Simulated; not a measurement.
# EuHgPb (P6_3mc): the equilibrium volume

At what volume is EuHgPb (P6_3mc) free of pressure?

Computed with an electronic-structure code (DFT r²SCAN, scalar-relativistic, plane waves, PAW, unless a step's input says otherwise).

2 further runs of the same task are left out: 1 that didn't finish, 1 set aside as unsound or not needed. Runs told in other sessions of the task aren't counted.

### 1 Starting point

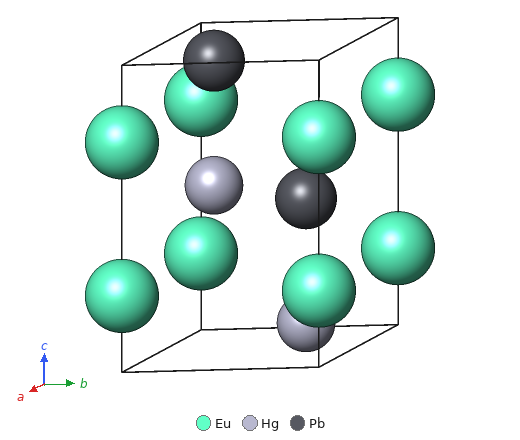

The starting structure, seen slightly off an axis (europium green, mercury light grey, lead dark grey). Atoms on the faces are drawn again on the opposite ones.

Coordinates:

```cif
data_structure
_symmetry_space_group_name_H-M 'P6_3mc'
_symmetry_Int_Tables_number 186
_cell_length_a 5.0472
_cell_length_b 5.0472
_cell_length_c 8.0389
_cell_angle_alpha 90.000
_cell_angle_beta 90.000
_cell_angle_gamma 120.000
_cell_volume 177.35
loop_
_atom_site_label
_atom_site_type_symbol
_atom_site_symmetry_multiplicity
_atom_site_Wyckoff_symbol
_atom_site_fract_x
_atom_site_fract_y
_atom_site_fract_z
_atom_site_occupancy
Eu1 Eu 2 a 0.00000 0.00000 0.24912 1
Hg1 Hg 2 b 0.33333 0.66667 0.05757 1
Pb1 Pb 2 b 0.33333 0.66667 0.46331 1
```

Starting moments: Eu 7.00 μB.

### 2 At the starting volume (r²SCAN, 6×6×2 mesh)

Input file input.yaml:

```yaml
crystal:
  lattice:
    - [5.04719942, 0.0, 0.0]
    - [-2.52359971, 4.37100291, 0.0]
    - [0.0, 0.0, 8.03888426]
  atoms:
    - { symbol: Eu, position: [0.0, 0.0, 0.24912151], spin: 7.0 }
    - { symbol: Eu, position: [0.0, 0.0, 0.74912151], spin: 7.0 }
    - { symbol: Hg, position: [0.3333333333, 0.6666666667, 0.05756635] }
    - { symbol: Hg, position: [0.6666666667, 0.3333333333, 0.55756635] }
    - { symbol: Pb, position: [0.3333333333, 0.6666666667, 0.46331215] }
    - { symbol: Pb, position: [0.6666666667, 0.3333333333, 0.96331215] }
basis:
  ecutwfc: 500
kpoints:
  mp_grid: { grid: [6, 6, 2] }
hamiltonian:
  xc: r2scan
scf:
  occupations: { method: gaussian, width: 0.1 }
  lower_state_search: "off"
output:
  forces: true
  stress: true
  eigenvalues: true
  populations: true
  hubbard: { sites: [{ species: Eu, l: f }] }
magnetization:
  spin_polarized: true
```

On the command line:

```sh
$ dft run input.yaml --threads 8 --pin off --max-ram 14336MiB --backend cpu --events-out ev --progress --plain --runs-dir out
```

The program printed:

```text
Warning: RAYON_NUM_THREADS=8 ignored (pool sized by the plan → 8); use --threads N
Eu: projections on atomic orbitals take those of the free atom [Kr 4d10] 4f7 5s2 5p6 5d0 6s2, of charge +0.00 (hamiltonian.pseudopotentials.projection_atoms); the dataset's partial waves leave at most 1.0e-3 of an orbital's norm unspanned inside its sphere
Engine: dft, aarch64-unknown-linux-gnu
Pseudopotentials: kind: paw
Pseudopotential: Eu, paw, valence charge 17, recommended cutoff 500 eV (meta_gga), Eu.paw
Pseudopotential: Hg, paw, valence charge 20, recommended cutoff 500 eV (meta_gga), Hg.paw
Pseudopotential: Pb, paw, valence charge 14, recommended cutoff 500 eV (meta_gga), Pb.paw
Functional definition: r2SCAN
  parameter k0 = 0.174
  parameter k1 = 0.065
  parameter a1 = 4.9479
  exchange = r2scan_x(k0 = k0, k1 = k1, a1 = a1)
  correlation = r2scan_c
Crystal: 6 atoms, lattice volume = 177.348 Å³
Basis set: ecut = 500 eV, 4523 PW (Γ), exchange–correlation on 160×160×240 points (64 copies of the dense FFT grid, shifted against one another)
Bands: 70, of which v1, the nominal top of the filled ones, is band 51 counted from 1 (50 counted from 0)
Symmetry: 12 space group operations
Space group: P63mc (ITA 186), of the structure as read, at distance tolerance 5.6e-5 Å
Magnetic group: BNS 186.203 (UNI 1433), of the structure as read, at distance tolerance 5.6e-5 Å
k-points: 14 of 72
Non-local potential: Eu, projectors of the file, l = 0: 3, l = 1: 2, l = 2: 2, l = 3: 3
Non-local potential: Hg, projectors of the file, l = 0: 3, l = 1: 2, l = 2: 2, l = 3: 1
Non-local potential: Pb, projectors of the file, l = 0: 2, l = 1: 2, l = 2: 2, l = 3: 2
PAW form: soft (Blöchl's): semilocal exchange-correlation on the pseudo side does not see the compensation charge
PAW frozen core: Eu, regenerated for the run's functional (the file was generated under x = pbe(κ = 0.804, μ = 0.2195149727645171), c = pbe(β = 0.06672455060314922))
PAW frozen core: Hg, regenerated for the run's functional (the file was generated under x = pbe(κ = 0.804, μ = 0.2195149727645171), c = pbe(β = 0.06672455060314922))
PAW frozen core: Pb, regenerated for the run's functional (the file was generated under x = pbe(κ = 0.804, μ = 0.2195149727645171), c = pbe(β = 0.06672455060314922))
PAW one-centre angular grid: Eu, 2702 points (default); XC on 160 Gauss nodes
PAW one-centre angular grid: Hg, 590 points (default); XC on 160 Gauss nodes
PAW one-centre angular grid: Pb, 590 points (default); XC on 160 Gauss nodes
Initial density: superposition of atomic densities (chi_scale 0.1, normalization cell)
Starting moments: Σ|m| = 14 μB on 2 of 6 sites
Initial wavefunctions: pseudopotential atomic-orbital guess
Functional: x = r2scan, c = r2scan; τ floored in thin density (d = 2e-4 eV/Å³)
SCF iter   1: F=-69055.304386 eV  HF=-69054.234494 eV  |F-HF|=1.07e0  |Δ(HF+E_count)|=         —  Δρ=2.20e-1 (↑2.20e-1 ↓1.64e-1)  dr2=8.91e0  dr2_τ=6.38e-1  dr2_m=5.94e1  M=14.485 μB ∫|m|=15.045 μB  β_m=1.00  ethr=3.10e-3  ⟨swp⟩=6.5  Hψ=7400  notcnv=0
preconditioner: auto → Kerker (q_TF=auto, 2.488 Å⁻¹)  [metal: Δε(μ)=0.042 eV  Ē_g=12.352 eV  σ=0.100 eV  W_gap=0.23  n_scr=36 (ndim 8)  ℏωp=25.2 eV  f_vac=0.000  D(μ)=1.93/eV (n_scr^D=2)]
spin=Collinear: Kerker preconditioning applied to the charge; magnetization (m = ρ↑ − ρ↓) channel mixes plain (no charge-response kernel on spin).
SCF iter   2: F=-69058.700047 eV  HF=-69038.805625 eV  |F-HF|=1.99e1  |Δ(HF+E_count)|=    1.54e1  Δρ=4.59e-2 (↑4.59e-2 ↓2.16e-2)  dr2=2.61e0  dr2_τ=1.21e-1  dr2_m=1.58e0  M=14.167 μB ∫|m|=14.659 μB  β_m=1.00  ethr=3.10e-3  ⟨swp⟩=3.6  Hψ=4969  notcnv=0  defer=171  κ⁻¹=1.0e0(r=1)
preconditioner: auto → Resta (q_TF=auto, 2.488 Å⁻¹)  ε∞=4.8  [insulator: Δε(μ)=0.104 eV  Ē_g=12.981 eV  σ=0.100 eV  W_gap=0.53  n_scr=36 (ndim 8)  ℏωp=25.2 eV  f_vac=0.000  D(μ)=0.87/eV (n_scr^D=2)  ε∞_Penn≈4.8]
spin=Collinear: Resta preconditioning applied to the charge; magnetization (m = ρ↑ − ρ↓) channel mixes plain (no charge-response kernel on spin).
SCF iter   3: F=-69059.816552 eV  HF=-69044.644743 eV  |F-HF|=1.52e1  |Δ(HF+E_count)|=    5.84e0  Δρ=6.11e-3 (↑6.11e-3 ↓5.07e-3)  dr2=2.41e-1  dr2_τ=7.86e-3  dr2_m=4.16e-3  M=14.039 μB ∫|m|=14.388 μB  β_m=1.00  ethr=2.56e-3  ⟨swp⟩=4.4  Hψ=4506  notcnv=0  defer=202  κ⁻¹=1.1e-2(r=2)
SCF iter   4: F=-69060.517607 eV  HF=-69052.585874 eV  |F-HF|=7.93e0  |Δ(HF+E_count)|=    7.94e0  Δρ=7.82e-3 (↑7.82e-3 ↓4.42e-3)  dr2=2.75e-1  dr2_τ=8.71e-3  dr2_m=1.10e-2  M=14.104 μB ∫|m|=14.444 μB  β_m=1.00  ethr=2.36e-4  ⟨swp⟩=2.5  Hψ=3740  notcnv=0  defer=205  κ⁻¹=3.5e-3(r=3)
SCF iter   5: F=-69060.989845 eV  HF=-69057.407599 eV  |F-HF|=3.58e0  |Δ(HF+E_count)|=    4.82e0  Δρ=4.16e-3 (↑3.03e-3 ↓4.16e-3)  dr2=9.28e-2  dr2_τ=5.32e-3  dr2_m=4.75e-3  M=14.077 μB ∫|m|=14.378 μB  β_m=1.00  ethr=2.36e-4  ⟨swp⟩=3.4  Hψ=3961  notcnv=0  defer=209  κ⁻¹=4.3e-4(r=4)
SCF iter   6: F=-69058.517699 eV  HF=-69059.443578 eV  |F-HF|=9.26e-1  |Δ(HF+E_count)|=    2.04e0  Δρ=3.94e-2 (↑3.94e-2 ↓1.11e-3)  dr2=2.56e0  dr2_τ=4.47e-3  dr2_m=6.38e-1  M=13.843 μB ∫|m|=13.957 μB  β_m=0.30  ethr=9.10e-5  ⟨swp⟩=4.4  Hψ=5042  notcnv=0  defer=218  κ⁻¹=6.0e-5(r=5)
SCF iter   7: F=-69061.192736 eV  HF=-69060.115438 eV  |F-HF|=1.08e0  |Δ(HF+E_count)|=   6.72e-1  Δρ=4.83e-3 (↑4.83e-3 ↓2.93e-3)  dr2=7.70e-2  dr2_τ=6.54e-3  dr2_m=4.81e-3  M=13.981 μB ∫|m|=14.246 μB  β_m=1.00  ethr=9.10e-5  ⟨swp⟩=3.8  Hψ=3980  notcnv=0  defer=216  κ⁻¹=1.5e-5(r=6)
SCF iter   8: F=-69061.303343 eV  HF=-69060.779086 eV  |F-HF|=5.24e-1  |Δ(HF+E_count)|=   6.64e-1  Δρ=4.11e-3 (↑4.11e-3 ↓1.63e-3)  dr2=1.41e-2  dr2_τ=1.50e-3  dr2_m=1.25e-2  M=14.057 μB ∫|m|=14.340 μB  β_m=1.00  ethr=7.55e-5  ⟨swp⟩=2.7  Hψ=3838  notcnv=0  defer=215  κ⁻¹=1.3e-5(r=7)
SCF iter   9: F=-69061.333494 eV  HF=-69061.039538 eV  |F-HF|=2.94e-1  |Δ(HF+E_count)|=   2.60e-1  Δρ=9.84e-4 (↑9.84e-4 ↓7.36e-4)  dr2=3.55e-3  dr2_τ=2.05e-4  dr2_m=3.05e-4  M=14.040 μB ∫|m|=14.318 μB  β_m=1.00  ethr=1.38e-5  ⟨swp⟩=2.8  Hψ=3406  notcnv=0  defer=213  κ⁻¹=6.3e-6(r=8)
SCF iter  10: F=-69061.347269 eV  HF=-69061.210758 eV  |F-HF|=1.37e-1  |Δ(HF+E_count)|=   1.71e-1  Δρ=6.46e-4 (↑6.46e-4 ↓5.67e-4)  dr2=6.11e-5  dr2_τ=1.77e-4  dr2_m=5.73e-4  M=14.025 μB ∫|m|=14.299 μB  β_m=1.20  ethr=3.48e-6  ⟨swp⟩=2.8  Hψ=3390  notcnv=0  defer=211
Mixer restart at iter 10: flushing history
spin-set hold released at iteration 10 (site moments contracting): the magnetisation degrees of freedom join the quasi-Newton model from the next iteration; the mixer history was flushed
SCF iter  11: F=-69061.353379 eV  HF=-69061.289941 eV  |F-HF|=6.34e-2  |Δ(HF+E_count)|=   7.92e-2  Δρ=5.49e-4 (↑5.49e-4 ↓3.05e-4)  dr2=9.23e-4  dr2_τ=7.32e-5  dr2_m=5.79e-5  M=14.035 μB ∫|m|=14.308 μB  β_m=1.20  ethr=5.99e-8  ⟨swp⟩=3.1  Hψ=4275  notcnv=0  defer=211  κ⁻¹=1.0e0(r=1)
SCF iter  12: F=-69061.354594 eV  HF=-69061.304534 eV  |F-HF|=5.01e-2  |Δ(HF+E_count)|=   1.46e-2  Δρ=3.72e-4 (↑2.53e-4 ↓3.72e-4)  dr2=4.43e-4  dr2_τ=4.31e-5  dr2_m=3.46e-5  M=14.033 μB ∫|m|=14.306 μB  β_m=1.20  ethr=5.99e-8  ⟨swp⟩=2.5  Hψ=3040  notcnv=0  defer=211  κ⁻¹=1.8e-2(r=2)
SCF iter  13: F=-69061.357310 eV  HF=-69061.343042 eV  |F-HF|=1.43e-2  |Δ(HF+E_count)|=   3.85e-2  Δρ=2.06e-4 (↑1.26e-4 ↓2.06e-4)  dr2=9.35e-5  dr2_τ=1.67e-5  dr2_m=2.16e-5  M=14.032 μB ∫|m|=14.302 μB  β_m=1.20  ethr=5.99e-8  ⟨swp⟩=3.2  Hψ=4206  notcnv=0  defer=212  κ⁻¹=1.4e-2(r=3)
SCF iter  14: F=-69061.358320 eV  HF=-69061.358255 eV  |F-HF|=6.57e-5  |Δ(HF+E_count)|=   1.52e-2  Δρ=7.60e-5 (↑7.60e-5 ↓4.31e-5)  dr2=1.65e-5  dr2_τ=2.47e-7  dr2_m=1.01e-6  M=14.030 μB ∫|m|=14.299 μB  β_m=1.20  ethr=5.99e-8  ⟨swp⟩=3.2  Hψ=4279  notcnv=0  defer=211  κ⁻¹=3.4e-4(r=4)
SCF iter  15: F=-69061.358319 eV  HF=-69061.357790 eV  |F-HF|=5.29e-4  |Δ(HF+E_count)|=   4.65e-4  Δρ=2.58e-5 (↑2.42e-5 ↓2.58e-5)  dr2=4.04e-6  dr2_τ=2.27e-7  dr2_m=2.90e-7  M=14.030 μB ∫|m|=14.299 μB  β_m=1.20  ethr=1.61e-8  ⟨swp⟩=3.0  Hψ=3940  notcnv=0  defer=211  κ⁻¹=1.7e-4(r=5)
SCF iter  16: F=-69061.358349 eV  HF=-69061.358284 eV  |F-HF|=6.51e-5  |Δ(HF+E_count)|=   4.94e-4  Δρ=1.84e-5 (↑1.84e-5 ↓1.44e-5)  dr2=8.46e-7  dr2_τ=6.80e-8  dr2_m=3.22e-7  M=14.030 μB ∫|m|=14.299 μB  β_m=1.20  ethr=3.96e-9  ⟨swp⟩=3.0  Hψ=3248  notcnv=0  defer=211  κ⁻¹=1.0e-4(r=6)
SCF iter  17: F=-69061.358351 eV  HF=-69061.358298 eV  |F-HF|=5.32e-5  |Δ(HF+E_count)|=   1.41e-5  Δρ=2.52e-5 (↑2.52e-5 ↓8.67e-6)  dr2=1.97e-6  dr2_τ=2.30e-8  dr2_m=1.22e-7  M=14.030 μB ∫|m|=14.298 μB  β_m=1.20  ethr=8.30e-10  ⟨swp⟩=3.1  Hψ=4041  notcnv=0  defer=211  κ⁻¹=2.4e-5(r=7)
SCF iter  18: F=-69061.358355 eV  HF=-69061.358339 eV  |F-HF|=1.59e-5  |Δ(HF+E_count)|=   4.09e-5  Δρ=5.85e-6 (↑5.85e-6 ↓3.74e-6)  dr2=1.52e-8  dr2_τ=9.17e-9  dr2_m=3.37e-8  M=14.030 μB ∫|m|=14.298 μB  β_m=1.20  ethr=9.80e-11  ⟨swp⟩=12.8  Hψ=11772  notcnv=0  κ⁻¹=3.0e-6(r=8)
SCF iter  19: F=-69061.358355 eV  HF=-69061.358350 eV  |F-HF|=4.98e-6  |Δ(HF+E_count)|=   1.17e-5  Δρ=5.64e-6 (↑5.64e-6 ↓1.99e-6)  dr2=2.52e-8  dr2_τ=2.54e-9  dr2_m=2.24e-8  M=14.030 μB ∫|m|=14.299 μB  β_m=1.20  ethr=1.49e-11  ⟨swp⟩=5.1  Hψ=6928  notcnv=0  κ⁻¹=6.1e-6(r=8)
SCF iter  20: F=-69061.358356 eV  HF=-69061.358354 eV  |F-HF|=1.22e-6  |Δ(HF+E_count)|=   4.03e-6  Δρ=3.56e-6 (↑3.56e-6 ↓1.10e-6)  dr2=1.28e-8  dr2_τ=6.96e-10  dr2_m=8.24e-9  M=14.030 μB ∫|m|=14.299 μB  β_m=1.20  ethr=1.49e-11  ⟨swp⟩=5.0  Hψ=7079  notcnv=0  κ⁻¹=1.3e-6(r=8)
SCF iter  21: F=-69061.358356 eV  HF=-69061.358355 eV  |F-HF|=3.49e-7  |Δ(HF+E_count)|=   9.32e-7  Δρ=1.41e-6 (↑1.41e-6 ↓6.40e-7)  dr2=1.78e-9  dr2_τ=1.97e-10  dr2_m=1.53e-9  M=14.030 μB ∫|m|=14.299 μB  β_m=1.20  ethr=1.25e-11  ⟨swp⟩=4.1  Hψ=5511  notcnv=0  κ⁻¹=5.3e-7(r=8)
SCF iter  22: F=-69061.358356 eV  HF=-69061.358356 eV  |F-HF|=1.78e-9  |Δ(HF+E_count)|=   3.70e-7  Δρ=3.67e-7 (↑3.67e-7 ↓1.28e-7)  dr2=1.61e-10  dr2_τ=7.36e-12  dr2_m=7.23e-11  M=14.030 μB ∫|m|=14.299 μB  ethr=1.75e-12  ⟨swp⟩=4.6  Hψ=6210  notcnv=0
SCF 1 converged in 22 iterations: F = -69061.358356 eV  dr2 = 1.61e-10
this state was not tested for a lower state beside it, because the mixer in use, unlike msr1, does not test its closes by its own steps (another_mixer; see scf.mixing.algorithm and scf.lower_state_search)
SCF converged after 22 iterations
Magnetization: 14.0300 μB (58.0150 up, 43.9850 down)
Absolute magnetization: 14.3088 μB (∫|ρ↑−ρ↓|, with the PAW one-centre terms)
Spin contamination: 0.0578 ħ² per cell (⟨S²⟩ above its minimum at these occupations)
Per-site moments (μB) at R_I (Å): [(6.90399018898257, 1.359540663803599), (6.903990188982577, 1.3595406638035994), (-0.0076494978186888276, 1.2419959542885004), (-0.007649497818688754, 1.2419959542885004), (-0.02620674588818182, 1.2419959542885004), (-0.026206745888181445, 1.2419959542885004)]
Free energy (F): -69061.358356 eV
Harris-Foulkes:  -69061.358356 eV  (|F-HF|=1.78e-9)
Internal energy: -69061.351316 eV  (E = F + TS)
E sigma→0 (E₀):  -69061.354836 eV
Entropy (-TS):   -0.007040 eV (-1.173 meV/atom)
Fermi energy:    12.169916 eV
--- Per-component energies (eV) ---
  E_band       = -995.636850
  E_kinetic    = 2489.629374
  E_local      = -11851.008509  (includes V_loc(G=0)·N_el)
  E_nonlocal   = 1797.362526
  E_hartree    = 4932.526462
  E_xc         = -1173.082643
  E_vxc        = -1320.596553  (∫ρ·V_xc dr)
  E_paw        = -53634.461215  (= ΣΔE_a)
  E_vpaw       = -2064.703687  (= ΣTr[D̂ρ^β])
  E_aug_tail   = 0.000797  (compensation charges beyond the density's cutoff)
  E_vtau       = 88.625510  (kinetic-family band-sum trace: ∫τ·v_τ [+ j·A + Jᵃ·Aᵃ] dr)
  E_ewald      = -11624.512744
  E_core_change = 2.194636  (= ΣΔE_core)
  E_smearing   = -0.007040  (= −TS)
  E_closure    = -0.000000  (closes the sum)
  Σ components = -69061.358356   (vs F -69061.358356, Δ=0.00e0)
--- Forces (eV/Å), atoms counted from 1 ---
  atom   1  Eu     0.00000000     0.00000000    -0.00493607
  atom   2  Eu     0.00000000    -0.00000000    -0.00493607
  atom   3  Hg     0.00000000     0.00000000     0.03253001
  atom   4  Hg    -0.00000000    -0.00000000     0.03253001
  atom   5  Pb     0.00000000     0.00000000    -0.02754609
  atom   6  Pb    -0.00000000    -0.00000000    -0.02754609
  max |Σ_I F_I| component: 9.57e-5 eV/Å
--- Stress (GPa, compression-positive) ---
       -0.669916       0.000000      -0.000000
        0.000000      -0.669916      -0.000000
       -0.000000      -0.000000      -0.413303
  P = ⅓ Tr σ = -0.5844 GPa (-5.844 kbar)
--- Band table (eV; the first three rows and the last of 28) ---
  k-point 0 ↑: bands = ["-105.7380", "-105.7380", "-53.5529", "-53.5529", "-53.5529", "-53.5529", "-53.5107", "-53.5106", "-30.7175", "-30.7099", "-9.0650", "-8.9263", "-8.9263", "-8.9048", "-8.9048", "-8.8667", "-5.2104", "-5.2104", "-5.2066", "-5.2066", "-5.1773", "-5.1773", "-5.1749", "-5.1726", "-5.1635", "-5.1635", "1.7545", "2.5719", "4.2496", "4.2496", "4.2705", "4.2705", "4.4412", "4.4781", "4.4781", "4.5426", "4.5426", "5.0378", "7.0771", "10.5136", "10.8403", "10.8403", "11.0788", "11.5682", "11.5682", "11.6815", "11.7494", "11.7494", "11.8005", "11.8231", "11.8263", "11.8363", "11.8363", "11.8449", "11.8449", "11.8748", "12.0916", "12.3664", "13.0785", "13.0785", "13.2320", "13.2320", "13.8738", "13.9790", "13.9790", "15.8355", "15.8355", "16.0355", "16.0865", "16.0865"]
  k-point 1 ↑: bands = ["-105.7380", "-105.7380", "-53.5529", "-53.5529", "-53.5529", "-53.5529", "-53.5106", "-53.5106", "-30.7137", "-30.7137", "-8.9673", "-8.9673", "-8.9156", "-8.9156", "-8.9156", "-8.9156", "-5.2076", "-5.2076", "-5.2076", "-5.2076", "-5.1735", "-5.1735", "-5.1714", "-5.1714", "-5.1714", "-5.1714", "2.1544", "2.1544", "4.2638", "4.2638", "4.2638", "4.2638", "4.5051", "4.5051", "4.5051", "4.5051", "4.5511", "4.5511", "8.7913", "8.7913", "11.3211", "11.3211", "11.3211", "11.3211", "11.6690", "11.6690", "11.7826", "11.7826", "11.7826", "11.7826", "11.8247", "11.8247", "11.8449", "11.8449", "12.0514", "12.0514", "12.0514", "12.0514", "12.1251", "12.1251", "13.7198", "13.7198", "13.7198", "13.7198", "14.5579", "14.5579", "16.5411", "16.5411", "16.5411", "16.5411"]
  k-point 2 ↑: bands = ["-105.7380", "-105.7380", "-53.5529", "-53.5529", "-53.5529", "-53.5529", "-53.5107", "-53.5106", "-30.7174", "-30.7097", "-9.0622", "-8.9343", "-8.9271", "-8.9101", "-8.9070", "-8.8670", "-5.2136", "-5.2096", "-5.2090", "-5.2066", "-5.1771", "-5.1751", "-5.1718", "-5.1715", "-5.1664", "-5.1632", "1.9513", "2.5954", "4.2747", "4.2759", "4.3014", "4.3096", "4.4493", "4.4841", "4.4873", "4.5150", "4.5400", "5.0801", "7.0996", "9.3868", "9.6538", "10.7578", "11.3503", "11.5341", "11.7148", "11.7666", "11.7682", "11.7898", "11.8016", "11.8182", "11.8334", "11.8370", "11.8398", "11.8402", "11.8498", "11.8964", "12.0520", "12.1141", "12.4727", "13.0102", "13.1979", "14.0499", "14.3462", "14.7473", "14.8599", "15.2676", "15.6223", "16.0650", "16.1854", "17.3429"]
  k-point 13 ↓: bands = ["-105.7388", "-105.7388", "-53.5528", "-53.5528", "-53.5528", "-53.5528", "-53.5117", "-53.5117", "-27.0016", "-27.0016", "-6.3230", "-6.3230", "-6.3197", "-6.3197", "-6.2911", "-6.2911", "-5.2097", "-5.2097", "-5.2043", "-5.2043", "-5.1769", "-5.1769", "-5.1617", "-5.1617", "-5.1485", "-5.1485", "2.7073", "2.7073", "4.4072", "4.4072", "4.4229", "4.4229", "4.4942", "4.4942", "4.5358", "4.5358", "5.0828", "5.0828", "6.5642", "6.5642", "9.7010", "9.7010", "11.2032", "11.2032", "13.4605", "13.4605", "15.0832", "15.0832", "15.4118", "15.4118", "16.1058", "16.1058", "16.9889", "16.9889", "17.4316", "17.4316", "17.4876", "17.4876", "18.0676", "18.0676", "18.0811", "18.0811", "18.1205", "18.1205", "18.1509", "18.1509", "18.2243", "18.2243", "18.3515", "18.3515"]
--- Löwdin populations: 6 sites ---
  site symbol       q [e]    m [muB]
     0     Eu     17.0664     7.0977
     1     Eu     17.0664     7.0977
     2     Hg     18.9484    -0.0054
     3     Hg     18.9484    -0.0054
     4     Pb     14.7381    -0.0776
     5     Pb     14.7381    -0.0776
  spilling = 0.004845 (of n_electrons = 102.000000)
--- Occupation matrices: 2 shells (Löwdin-built; ε = 2.00e-2, provisional) ---
  Eu0 f_4F: site group C3v (3m)
  Eu0 f_4F up     Tr n = 6.9102  λ = 0.979 0.981 0.981 0.984 0.994 0.994 0.997  [7× z3 0.14 E(0.57)]
  Eu0 f_4F dn     Tr n = 0.0199  λ = 0.002 0.002 0.003 0.003 0.003 0.004 0.004  [7× z3 0.14 E(0.57)]
  Eu1 f_4F: site group C3v (3m)
  Eu1 f_4F up     Tr n = 6.9102  λ = 0.979 0.981 0.981 0.984 0.994 0.994 0.997  [7× z3 0.14 E(0.57)]
  Eu1 f_4F dn     Tr n = 0.0199  λ = 0.002 0.002 0.003 0.003 0.003 0.004 0.004  [7× z3 0.14 E(0.57)]
  Tr n, λ and their labels are of the run-group-symmetrised matrices; stabiliser: 12 of 24 elements of G0×{1,Θ} (closed), max defect 4.3e-15 at τ = 4.2e-3
```

Run time: 22 s. Hardware: 8 threads of Arm Neoverse V2, shared host; peak memory 1.3 GiB.

Read off: volume 29.558 Å³/atom, pressure -0.58 GPa, a metal on this mesh, spin moments in the atoms' spheres Eu 6.90 μB.

(Part 1 of 2 ends here.)
